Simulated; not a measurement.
# Spin–orbit coupling in the absorption of AgCl

Chlorargyrite (AgCl), cubic, space group Fm3̄m (No. 225), with a = 5.470 Å. Both runs use PBE on 8 × 8 × 8 k-points, from independent transitions between the bands; one adds spin–orbit coupling. The plot shows ε₂.

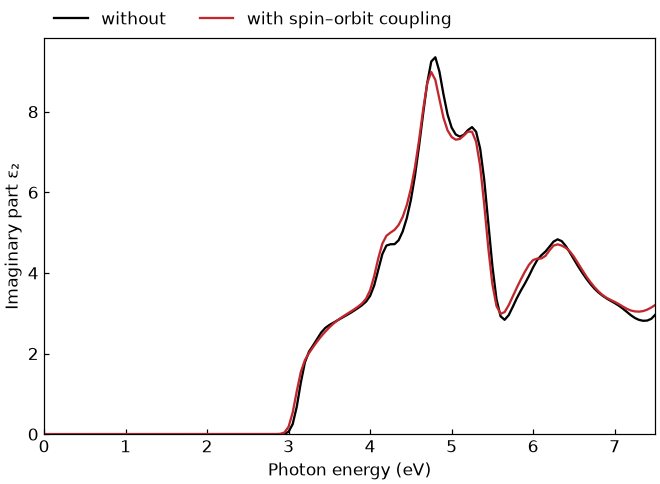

| run | smallest vertical gap (eV) | ε∞ |
| --- | --- | --- |
| without | 3.32 | 5.52 |
| with spin–orbit coupling | 3.28 | 5.54 |

The coupling changes the smallest vertical gap by −0.04 eV. In the range drawn the two curves lie at most 7 % of the tallest peak apart. Small bumps can be left over from the k-mesh. The attraction between electron and hole is left out; it would move strength to lower energies. Local fields are left out. The smallest gap of all, 0.99 eV on the mesh, is indirect; the weak absorption that sets in there needs phonons and is missing here. PBE as a rule gives too small a gap.

Unless a measurement is named, the values are calculated.

Measured cost of the runs behind these results (SCF and optical response, AgCl, 2 atoms, k-mesh 7×7×7, cutoff 420 eV, dense mesh 8×8×8), all on 4 threads of Intel Xeon Platinum 8488C (Sapphire Rapids), shared host:

| level | wall time |
| --- | --- |
| PBE | 4 s |
| PBE, spin-orbit | 22 s |
